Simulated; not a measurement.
# CaAs2Pd2: what the fields show

Input

```
crystal:
  lattice:
    - [-2.1548951894, 2.1548951894, 5.1133625126]
    - [2.1548951894, -2.1548951894, 5.1133625126]
    - [2.1548951894, 2.1548951894, -5.1133625126]
  atoms:
    - { symbol: Ca, position: [0.0, 0.0, 0.0] }
    - { symbol: As, position: [0.37974732, 0.37974732, 0.0] }
    - { symbol: As, position: [0.62025268, 0.62025268, 0.0] }
    - { symbol: Pd, position: [0.75, 0.25, 0.5] }
    - { symbol: Pd, position: [0.25, 0.75, 0.5] }
basis:
  ecutwfc: 500
kpoints:
  mp_grid: { grid: [12, 12, 12] }
hamiltonian:
  xc: r2scan
scf:
  occupations: { method: gaussian, width: 0.1 }
output:
  forces: true
  stress: true
  eigenvalues: true
  populations: true
  write_density: true
  write_potential: true
  elf: true
  volumetric_format: npy
```

Launched as:

```sh
dft run input.yaml --threads 2 --pin off --max-ram 5120MiB --backend cpu --events-out ev --progress --plain --runs-dir out
```

Below, planes, directions and counts refer to the conventional cell (a = 4.31 Å, b = 4.31 Å, c = 10.23 Å, α = 90.00°, β = 90.00°, γ = 90.00°).

Space group I4/mmm; a structure from a database of computed crystals, not necessarily the ambient phase.

Theory: DFT r2SCAN, scalar-relativistic, plane waves, PAW.

In a PAW calculation such maps are meaningful between the atoms, not at the nuclei.

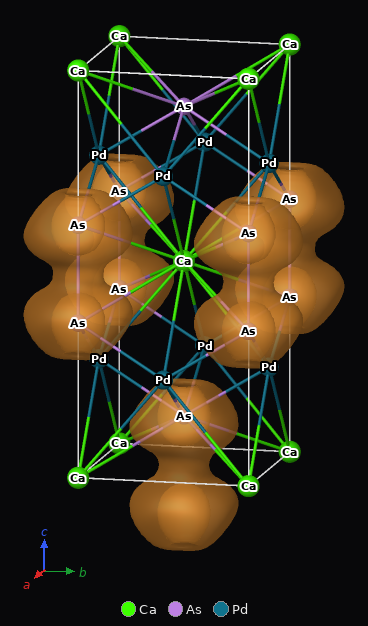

Figure 1. Isosurface of the electron localisation function at 0.55 (orange), seen slightly off an axis. Only the valence region is drawn (cores and ρ < 0.01 e/Å³ removed). Sticks mark near contacts.

Describe the localisation domains.

Answer. At this value the surface marks out two regions between bonded As–As atoms, counted in one cell of 10 atoms. Regions shared between cells count once. Along the contacts the grid gives the following. As–As (2.46 Å): the ELF peaks at about 0.65 between the atoms. As–Pd (2.53 Å): the ELF is about 0.30 at the midpoint.

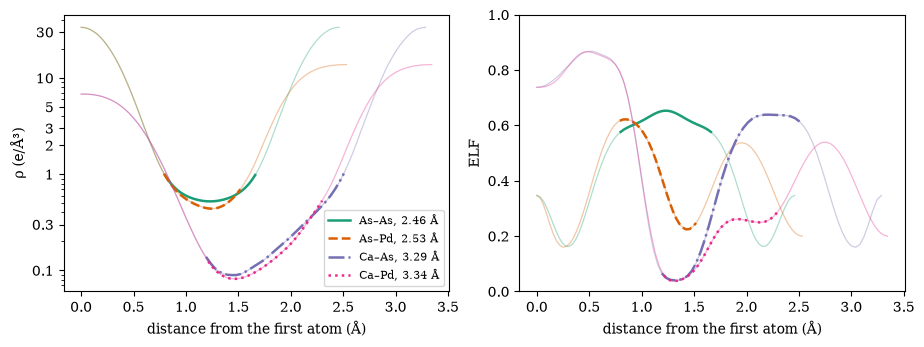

Figure 2. Valence electron density and electron localisation function along straight lines between neighbouring atoms. Thin, pale parts lie inside the atomic spheres.

What can be read from the curves?

Answer. As–As (2.46 Å): ρ is about 0.52 e/Å³ halfway; the ELF peaks at about 0.65 between the atoms.
As–Pd (2.53 Å): the density is about 0.44 e/Å³ at the midpoint; the ELF is about 0.30 at the midpoint.
Ca–As (3.29 Å): ρ is about 0.11 e/Å³ halfway, with its minimum of 0.09 e/Å³ about 1.4 Å from Ca; the ELF is about 0.25 at the midpoint and 0.05 at its lowest between the atoms.
Ca–Pd (3.34 Å): ρ is about 0.1 e/Å³ halfway, with its minimum of 0.08 e/Å³ about 1.5 Å from Ca; the ELF is about 0.20 at the midpoint: no localised pair shows between them.

Metal or insulator at this level of theory?

Answer. It is gapless in this calculation (a metal or semimetal).

Timing: the r2SCAN single point behind this (5 atoms in its input) took 38 s on 2 threads of virtual AMD Turin (Zen 5), with a peak memory of 1.2 GiB. The host was shared, and the program was a development build.
